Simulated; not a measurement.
# Be_Li in LiF (Fm-3m), charge +1

One charge state (+1) of a substitutional impurity in LiF (Fm-3m), run in a cell of 54 host atoms with 1 Li taken out and 1 Be put in.

Calculated with an electronic-structure code; plane-wave PAW DFT, PBEsol; relaxation and single points of a defect supercell at fixed charge in a uniform background.

**1. The structure**

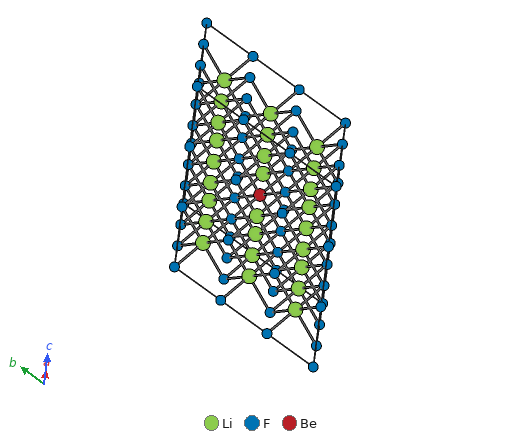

The starting structure, seen from a free direction (lithium green, fluorine blue, beryllium red). Bonds to atoms that aren't drawn are left out. Some periodic images of atoms are drawn too.

The cell holds 54 atoms: 26 Li, 27 F and 1 Be. Cell: a = 8.499 Å, b = 8.499 Å, c = 8.499 Å, α = 60.0°, β = 60.0°, γ = 60.0°. It derives from LiF (space group Fm-3m). Nearest the centre at fractional (0.667, 0.667, 0.333): Be51 at 0.00 Å, F28 at 2.00 Å, F34 at 2.00 Å, F32 at 2.00 Å, F44 at 2.00 Å, F46 at 2.00 Å, F50 at 2.00 Å, Li13 at 2.83 Å. The cell carries charge +1.

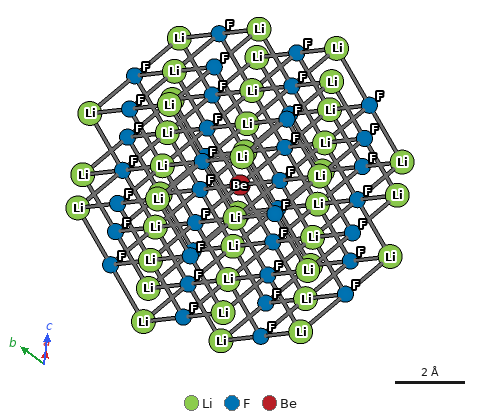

The atoms within 5 Å of the centre.

The host's dielectric constants go in as inputs: 2.09 for the electrons alone, 9.46 with the ions, from a response run on this crystal (DFPT, PBEsol) at that run's own cell.

The cell's shortest repeat is 8.5 Å.

**2. Relaxation, PBEsol**

Each atom starts 0.05 Å or so off its site in a random direction: a symmetric start keeps its symmetry, and would miss off-centre moves and Jahn–Teller distortions. Forces are taken at one point at (¼, ¼, ¼). The cell holds 1 electron fewer than the neutral one, with a uniform background that keeps it neutral on the whole.

The input, qp1.relax/input.yaml:

```yaml
crystal:
  lattice:
    - [0.0, 6.00988155, 6.00988155]
    - [6.00988155, 0.0, 6.00988155]
    - [6.00988155, 6.00988155, 0.0]
  atoms:
    - { symbol: Li, position: [0.0, 0.0, 0.0] }
    - { symbol: F, position: [0.16666667, 0.16666667, 0.16666667] }
    - { symbol: Li, position: [0.0, 0.0, 0.33333333] }
    - { symbol: F, position: [0.16666667, 0.16666667, 0.5] }
    - { symbol: Li, position: [0.0, 0.0, 0.66666667] }
    - { symbol: F, position: [0.16666667, 0.16666667, 0.83333333] }
    - { symbol: Li, position: [0.0, 0.33333333, 0.0] }
    - { symbol: F, position: [0.16666667, 0.5, 0.16666667] }
    - { symbol: Li, position: [0.0, 0.33333333, 0.33333333] }
    - { symbol: F, position: [0.16666667, 0.5, 0.5] }
    - { symbol: Li, position: [0.0, 0.33333333, 0.66666667] }
    - { symbol: F, position: [0.16666667, 0.5, 0.83333333] }
    - { symbol: Li, position: [0.0, 0.66666667, 0.0] }
    - { symbol: F, position: [0.16666667, 0.83333333, 0.16666667] }
    - { symbol: Li, position: [0.0, 0.66666667, 0.33333333] }
    - { symbol: F, position: [0.16666667, 0.83333333, 0.5] }
    - { symbol: Li, position: [0.0, 0.66666667, 0.66666667] }
    - { symbol: F, position: [0.16666667, 0.83333333, 0.83333333] }
    - { symbol: Li, position: [0.33333333, 0.0, 0.0] }
    - { symbol: F, position: [0.5, 0.16666667, 0.16666667] }
    - { symbol: Li, position: [0.33333333, 0.0, 0.33333333] }
    - { symbol: F, position: [0.5, 0.16666667, 0.5] }
    - { symbol: Li, position: [0.33333333, 0.0, 0.66666667] }
    - { symbol: F, position: [0.5, 0.16666667, 0.83333333] }
    - { symbol: Li, position: [0.33333333, 0.33333333, 0.0] }
    - { symbol: F, position: [0.5, 0.5, 0.16666667] }
    - { symbol: Li, position: [0.33333333, 0.33333333, 0.33333333] }
    - { symbol: F, position: [0.5, 0.5, 0.5] }
    - { symbol: Li, position: [0.33333333, 0.33333333, 0.66666667] }
    - { symbol: F, position: [0.5, 0.5, 0.83333333] }
    - { symbol: Li, position: [0.33333333, 0.66666667, 0.0] }
    - { symbol: F, position: [0.5, 0.83333333, 0.16666667] }
    - { symbol: Li, position: [0.33333333, 0.66666667, 0.33333333] }
    - { symbol: F, position: [0.5, 0.83333333, 0.5] }
    - { symbol: Li, position: [0.33333333, 0.66666667, 0.66666667] }
    - { symbol: F, position: [0.5, 0.83333333, 0.83333333] }
    - { symbol: Li, position: [0.66666667, 0.0, 0.0] }
    - { symbol: F, position: [0.83333333, 0.16666667, 0.16666667] }
    - { symbol: Li, position: [0.66666667, 0.0, 0.33333333] }
    - { symbol: F, position: [0.83333333, 0.16666667, 0.5] }
    - { symbol: Li, position: [0.66666667, 0.0, 0.66666667] }
    - { symbol: F, position: [0.83333333, 0.16666667, 0.83333333] }
    - { symbol: Li, position: [0.66666667, 0.33333333, 0.0] }
    - { symbol: F, position: [0.83333333, 0.5, 0.16666667] }
    - { symbol: Li, position: [0.66666667, 0.33333333, 0.33333333] }
    - { symbol: F, position: [0.83333333, 0.5, 0.5] }
    - { symbol: Li, position: [0.66666667, 0.33333333, 0.66666667] }
    - { symbol: F, position: [0.83333333, 0.5, 0.83333333] }
    - { symbol: Li, position: [0.66666667, 0.66666667, 0.0] }
    - { symbol: F, position: [0.83333333, 0.83333333, 0.16666667] }
    - { symbol: Be, position: [0.66666667, 0.66666667, 0.33333333] }
    - { symbol: F, position: [0.83333333, 0.83333333, 0.5] }
    - { symbol: Li, position: [0.66666667, 0.66666667, 0.66666667] }
    - { symbol: F, position: [0.83333333, 0.83333333, 0.83333333] }
  host:
    repeats: [3, 3, 3]
    atoms:
      - { symbol: Li, position: [0.0, 0.0, 0.0] }
      - { symbol: F, position: [0.5, 0.5, 0.5] }
total_charge: 1
basis:
  ecutwfc: 420
  xc_grid: 2
hamiltonian:
  xc: pbesol
  pseudopotentials: { kind: paw, paw: { folder: soft_1 }, xc_functional: pbe }
kpoints:
  mp_grid: { grid: [1, 1, 1], shift: [0.25, 0.25, 0.25] }
scf:
  occupations: { method: fixed }
  max_iter: 100
output:
  forces: true
  charged_corrections:
    epsilon: 2.09
    static_epsilon: 9.46
    defect_position: [0.666667, 0.666667, 0.333333]
relax:
  f_tol: 0.02
  max_steps: 80
  random_displacement: { amplitude: 0.05, seed: 861 }
checkpoint:
  write: "../qp1.relax.run"
  compress: false
  write_wavefunctions: true
  write_every: 100000
```

Started as:

```sh
> dft run input.yaml --threads 4 --pin off --max-ram 7536MiB --backend cpu --events-out ev --progress --plain --runs-dir out
```

Numbers of over 12 decimals in the logs are rounded to 6 here.

What it wrote:

```text
[... repeated set-up lines and file paths are left out, and long positions are rounded to six places ...]
Engine: dft, aarch64-unknown-linux-gnu
Pseudopotentials: kind: paw
Pseudopotential: Li, paw, valence charge 3, recommended cutoff 420 eV (normal), soft_1/Li.paw
Pseudopotential: F, paw, valence charge 7, recommended cutoff 420 eV (normal), soft_1/F.paw
Pseudopotential: Be, paw, valence charge 2, recommended cutoff 420 eV (normal), soft_1/Be.paw
Functional definition: PBEsol
  exchange = pbesol_x
  correlation = pbesol_c
Crystal: 54 atoms, lattice volume = 434.138 Å³
Basis set: ecut = 420 eV, 8441 PW (Γ), exchange–correlation on 120×120×120 points (8 copies of the dense FFT grid, shifted against one another)
Bands: 188, of which v1, the nominal top of the filled ones, is band 134 counted from 1 (133 counted from 0)
Symmetry: 1 space group operations
k-points: 1
Non-local potential: Li, projectors of the file, l = 0: 3, l = 1: 2, l = 2: 1
Non-local potential: F, projectors of the file, l = 0: 2, l = 1: 2, l = 2: 1
Non-local potential: Be, projectors of the file, l = 0: 2, l = 1: 2, l = 2: 1
PAW form: soft (Blöchl's): semilocal exchange-correlation on the pseudo side does not see the compensation charge
PAW frozen core: F, regenerated for the run's functional, and the local potential with it (the file was generated under x = pbe(κ = 0.804, μ = 0.219515), c = pbe(β = 0.066725))
PAW frozen core: Be, regenerated for the run's functional, and the local potential with it (the file was generated under x = pbe(κ = 0.804, μ = 0.219515), c = pbe(β = 0.066725))
PAW one-centre angular grid: Li, 110 points (default); XC on 64 Gauss nodes
PAW one-centre angular grid: F, 110 points (default); XC on 64 Gauss nodes
PAW one-centre angular grid: Be, 110 points (default); XC on 64 Gauss nodes
Initial density: superposition of atomic densities (chi_scale 0.1, normalization cell, long waves kept (reshape's long-wave potential 0.13 eV rms))
Initial wavefunctions: pseudopotential atomic-orbital guess
Functional: x = pbesol(κ = 0.804, μ = 0.123457), c = pbesol(β = 0.046)
SCF iter   1: F=—  HF=-27066.444211 eV  |F-HF|=—  |Δ(HF+E_count)|=         —  Δρ=6.13e-2  dr2=1.25e1  ethr=3.10e-3  ⟨swp⟩=5.0  Hψ=573  notcnv=0  defer=45
preconditioner: auto → Resta (q_TF=auto, 2.518 Å⁻¹)  ε∞=2.8  [insulator: Δε(μ)=8.041 eV  Ē_g=19.705 eV  n_scr=112 (ndim 8)  ℏωp=26.2 eV  f_vac=0.000  ε∞_Penn≈2.8]
SCF iter   2: F=—  HF=-27066.995135 eV  |F-HF|=—  |Δ(HF+E_count)|=   5.51e-1  Δρ=3.46e-2  dr2=4.02e0  ethr=3.10e-3  ⟨swp⟩=3.0  Hψ=283  notcnv=0  defer=48
SCF iter   3: F=—  HF=-27067.423917 eV  |F-HF|=—  |Δ(HF+E_count)|=   4.29e-1  Δρ=1.91e-2  dr2=8.90e-1  ethr=1.50e-3  ⟨swp⟩=4.0  Hψ=262  notcnv=0  defer=52
SCF iter   4: F=—  HF=-27067.176969 eV  |F-HF|=—  |Δ(HF+E_count)|=   2.47e-1  Δρ=2.59e-3  dr2=2.10e-2  ethr=3.32e-4  ⟨swp⟩=3.0  Hψ=308  notcnv=0  defer=52
SCF iter   5: F=—  HF=-27067.187897 eV  |F-HF|=—  |Δ(HF+E_count)|=   1.09e-2  Δρ=1.12e-3  dr2=3.38e-3  ethr=7.85e-6  ⟨swp⟩=3.0  Hψ=248  notcnv=0  defer=52
SCF iter   6: F=—  HF=-27067.187753 eV  |F-HF|=—  |Δ(HF+E_count)|=   1.44e-4  Δρ=3.88e-4  dr2=3.99e-4  ethr=1.26e-6  ⟨swp⟩=2.0  Hψ=293  notcnv=0  defer=52
SCF iter   7: F=—  HF=-27067.187742 eV  |F-HF|=—  |Δ(HF+E_count)|=   1.07e-5  Δρ=6.06e-5  dr2=1.40e-5  ethr=1.49e-7  ⟨swp⟩=2.0  Hψ=238  notcnv=0  defer=52
SCF iter   8: F=-27067.187748 eV  HF=-27067.187751 eV  |F-HF|=3.42e-6  |Δ(HF+E_count)|=   8.95e-6  Δρ=4.20e-5  dr2=4.44e-6  ethr=3.73e-9  ⟨swp⟩=3.0  Hψ=460  notcnv=0
SCF 1 converged in 8 iterations: F = -27067.187748 eV  dr2 = 4.44e-6
  greatest PAW one-centre occupation: 1.000 electrons in one spin orbital (limit 2), on the Li atom at site 34 (counted from 0), in its partial waves of l = 0
relax step   1: F+E_penalty+E_count = -27067.18774776 eV  Δ(F+E_penalty+E_count) = +0.000e0 eV  max|allowed force component| = 1.985e0 eV/Å  Δτ_max = 0.0000 Å  (8 SCF iters, dr2 threshold 1.00e-5 eV, accepted)
[... the SCF cycles and remarks between the steps are left out from here to the last step ...]
relax step   2: F+E_penalty+E_count = -27068.26511448 eV  Δ(F+E_penalty+E_count) = -1.077e0 eV  max|allowed force component| = 1.093e0 eV/Å  Δτ_max = 0.1247 Å  (5 SCF iters, dr2 threshold 1.00e-4 eV, accepted)
relax step   3: F+E_penalty+E_count = -27068.72208182 eV  Δ(F+E_penalty+E_count) = -4.570e-1 eV  max|allowed force component| = 1.435e-1 eV/Å  Δτ_max = 0.1091 Å  (5 SCF iters, dr2 threshold 7.47e-5 eV, accepted)
relax step   4: F+E_penalty+E_count = -27068.74619865 eV  Δ(F+E_penalty+E_count) = -2.412e-2 eV  max|allowed force component| = 6.525e-2 eV/Å  Δτ_max = 0.0299 Å  (7 SCF iters, dr2 threshold 1.29e-6 eV, accepted)
SCF iter   1: F=—  HF=-27068.748674 eV  |F-HF|=—  |Δ(HF+E_count)|=         —  Δρ=1.09e-3  dr2=2.57e-3  ethr=7.68e-6  ⟨swp⟩=5.0  Hψ=374  notcnv=0  defer=52
SCF iter   2: F=—  HF=-27068.748867 eV  |F-HF|=—  |Δ(HF+E_count)|=   1.92e-4  Δρ=5.43e-4  dr2=6.98e-4  ethr=9.60e-7  ⟨swp⟩=1.0  Hψ=196  notcnv=0  defer=52
SCF iter   3: F=—  HF=-27068.748996 eV  |F-HF|=—  |Δ(HF+E_count)|=   1.30e-4  Δρ=1.71e-4  dr2=8.22e-5  ethr=2.60e-7  ⟨swp⟩=2.0  Hψ=256  notcnv=0  defer=46
SCF iter   4: F=—  HF=-27068.749220 eV  |F-HF|=—  |Δ(HF+E_count)|=   2.23e-4  Δρ=3.36e-5  dr2=3.59e-6  ethr=3.07e-8  ⟨swp⟩=2.0  Hψ=251  notcnv=0  defer=45
SCF iter   5: F=—  HF=-27068.749220 eV  |F-HF|=—  |Δ(HF+E_count)|=   3.97e-7  Δρ=9.49e-6  dr2=2.45e-7  ethr=1.34e-9  ⟨swp⟩=2.0  Hψ=237  notcnv=0  defer=45
SCF iter   6: F=—  HF=-27068.749220 eV  |F-HF|=—  |Δ(HF+E_count)|=   3.82e-8  Δρ=6.49e-6  dr2=1.01e-7  ethr=3.73e-11  ⟨swp⟩=4.0  Hψ=478  notcnv=0
SCF iter   7: F=-27068.749220 eV  HF=-27068.749220 eV  |F-HF|=7.17e-10  |Δ(HF+E_count)|=   2.11e-8  Δρ=6.34e-7  dr2=1.26e-9  ethr=3.73e-11  ⟨swp⟩=3.0  Hψ=430  notcnv=0
SCF 5 converged in 7 iterations: F = -27068.749220 eV  dr2 = 1.26e-9
relax step   5: F+E_penalty+E_count = -27068.74922028 eV  Δ(F+E_penalty+E_count) = -3.022e-3 eV  max|allowed force component| = 1.860e-2 eV/Å  Δτ_max = 0.0078 Å  (7 SCF iters, accepted)
NSCF: frozen V_eff on 1 k-points
the band table was solved once a step of the walk had ended and its energy, with any forces and stress, was formed, with the checks that follow a solve (919 applications of the Hamiltonian). They found nothing against the state; [...]
SCF converged after 7 iterations
Free energy (F): -27068.749220 eV
Harris-Foulkes:  -27068.749220 eV  (|F-HF|=7.17e-10)
Internal energy: -27068.749220 eV  (E = F + TS)
E sigma→0 (E₀):  -27068.749220 eV
Fermi energy:    1.041942 eV
--- Per-component energies (eV) ---
  E_band       = -3058.623335
  E_kinetic    = 5813.686563
  E_local      = -17484.236464  (includes V_loc(G=0)·N_el)
  E_nonlocal   = 1860.150680
  E_hartree    = 6069.583029
  E_xc         = -2319.682026
  E_vxc        = -2991.166728  (∫ρ·V_xc dr)
  E_paw        = -5996.819855  (= ΣΔE_a)
  E_vpaw       = -2396.250324  (= ΣTr[D̂ρ^β])
  E_aug_tail   = 0.026450  (compensation charges beyond the density's cutoff)
  E_ewald      = -15012.613081
  E_core_change = 1.155483  (= ΣΔE_core)
  E_smearing   = -0.000000  (= −TS)
  E_closure    = -0.000000  (closes the sum)
  E_deformation_potential = 15.722840  (in the stress; not in F)
  Σ components = -27068.749220   (vs F -27068.749220, Δ=0.00e0)
--- Forces (eV/Å), atoms counted from 1 ---
  atom   1  Li    -0.00044963    -0.00009025    -0.00173689
  atom   2  F      0.00070552     0.00050078     0.00011254
  [... 25 atoms left out ...]
  atom  28  F     -0.01859527    -0.00957671     0.00032048
  [... 3 atoms left out ...]
  atom  32  F     -0.01235334     0.00238785    -0.00946921
  [... 1 atom left out ...]
  atom  34  F     -0.00062438     0.01334769     0.01850007
  atom  35  Li     0.00277995     0.00013505    -0.00259827
  [... 8 atoms left out ...]
  atom  44  F      0.00236818    -0.01133617    -0.01606668
  [... 1 atom left out ...]
  atom  46  F      0.01289074    -0.00108823     0.00909022
  atom  47  Li     0.00078836     0.00249323    -0.00273211
  [... 2 atoms left out ...]
  atom  50  F      0.01597157     0.00940702    -0.00294821
  atom  51  Be    -0.00093700    -0.00190214     0.00102761
  [... 1 atom left out ...]
  atom  53  Li     0.00204406     0.00138362    -0.00474413
  [... 1 atom left out ...]
  max |Σ_I F_I| component: 5.16e-6 eV/Å
--- Charged-cell corrections in eV (Makov–Payne, q = +1.000 e, ε = 9.460) ---
  F (periodic)     = -27068.749220  (uncorrected; the corrections below are reported, never added to it)
  E_corr1          = +0.290309  (monopole, q²α_M/2εL)
  F Makov-Payne    = -27068.458911  (F + E_corr1; no measured alignment; for a localised charge, not one spread in a band: unchecked)
  no potential alignment in this run, which stands beside a crystal: run the host's input off dft write-host-input, and read the two finished runs by dft place-levels (neither reads a slab, a wire or a sheet, whose cell leaves a vacuum)
--- Band table (eV) ---
  k-point 0: bands = ["-39.1926", "-39.1644", "-39.1638", "-39.1637", [... 180 left out ...] "18.2845", "18.4460", "18.4466", "18.6618"]
--- Relaxed structure (5 steps of the walk, 5 accepted, 0 SCFs on fresh bases) ---
  F+E_penalty+E_count = -27068.74922028 eV   max|allowed force component| = 1.860e-2 eV/Å
  atoms:
    - { symbol: Li, position: [0.003883, 0.002948, -0.002880] }
    - { symbol: F, position: [0.166865, 0.165955, 0.166350] }
    [... 25 atoms left out ...]
    - { symbol: F, position: [0.517806, 0.517086, 0.483415] }
    [... 3 atoms left out ...]
    - { symbol: F, position: [0.517777, 0.815268, 0.185103] }
    [... 1 atom left out ...]
    - { symbol: F, position: [0.517522, 0.814889, 0.483166] }
    - { symbol: Li, position: [0.330132, 0.665960, 0.670840] }
    [... 8 atoms left out ...]
    - { symbol: F, position: [0.816179, 0.516973, 0.185061] }
    [... 1 atom left out ...]
    - { symbol: F, position: [0.815869, 0.516732, 0.483065] }
    - { symbol: Li, position: [0.666881, 0.329217, 0.670855] }
    [... 2 atoms left out ...]
    - { symbol: F, position: [0.815957, 0.814947, 0.184816] }
    - { symbol: Be, position: [0.666793, 0.665877, 0.334335] }
    [... 1 atom left out ...]
    - { symbol: Li, position: [0.666990, 0.666019, 0.670870] }
    [... 1 atom left out ...]
```

The job ended after 18 s (4 threads of Arm Neoverse V1, shared host; peak memory 0.8 GiB).

The steps of the relaxation:

```csv
step,energy less that of the first step (eV),largest force component (eV/Å)
1,0.0000,1.9846
2,-1.0774,1.0930
3,-1.5343,0.1435
4,-1.5585,0.0653
5,-1.5615,0.0186
```

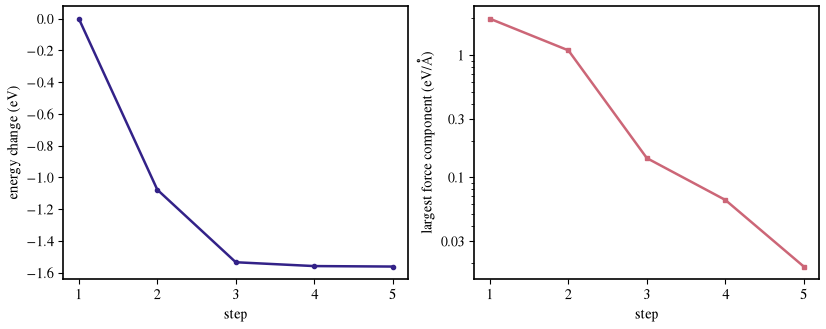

Energy and largest force along the relaxation.

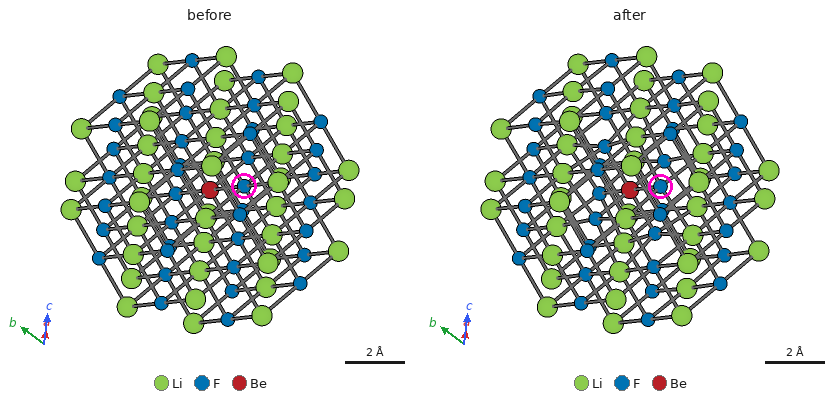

Before and after: the atoms that start within 5 Å of the centre. F28, which moves most, is ringed if it is among them.

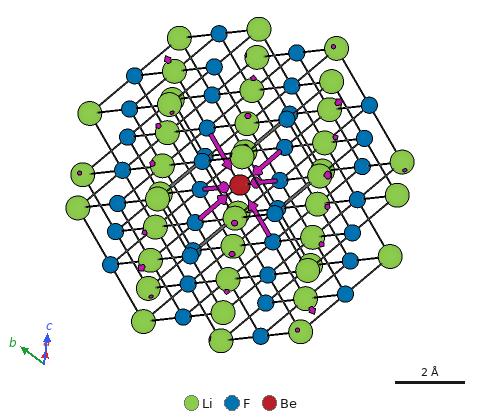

Displacements in the relaxation from the typed sites near the centre, exaggerated, the mean shift taken out; the longest in the cell stands for 0.21 Å.

The atoms that moved most (Å, from the sites as typed, ahead of the random displacement, the mean shift of all atoms taken out):

```csv
atom,dx,dy,dz,length
F28,0.002,0.001,0.213,0.213
F46,-0.002,-0.213,-0.001,0.213
F34,-0.213,-0.002,-0.002,0.213
F44,0.212,0.001,0.002,0.212
F50,-0.002,-0.001,-0.212,0.212
F32,0.002,0.212,0.001,0.212
Li11,0.000,0.045,0.000,0.045
Li29,0.000,0.000,-0.045,0.045
```

The largest force component ends at 0.0186 eV/Å, within the tolerance of 0.02 eV/Å. The energy fell by 1.56 eV, counted from the randomly displaced start.

Neighbours of Be51 at the end:

```csv
atom,distance (Å)
F28,1.790
F46,1.790
F34,1.790
F44,1.792
F50,1.792
F32,1.792
Li35,2.861
Li47,2.861
Li9,2.862
Li53,2.862
Li21,2.862
Li15,2.862
Li45,2.862
Li39,2.862
Li33,2.862
Li37,2.862
```

(Continued in part 2 of 2.)

[Logs are printed without paths, hosts, clocks, repeated set-up lines and the standing remarks that a program may print on its own settings, such as how far it seeks lower states.]

[Hosts, paths, dates, database ids (printed as entryN), source tags and the programs' standing remarks are cut or masked in the printed files.]

[A defect's name tells the site on which it was built; relaxed atoms can leave that site.]

[For some hosts the program warned that the k-mesh of the response run may be too coarse for force constants and the static dielectric constant; such warnings are not shown here.]
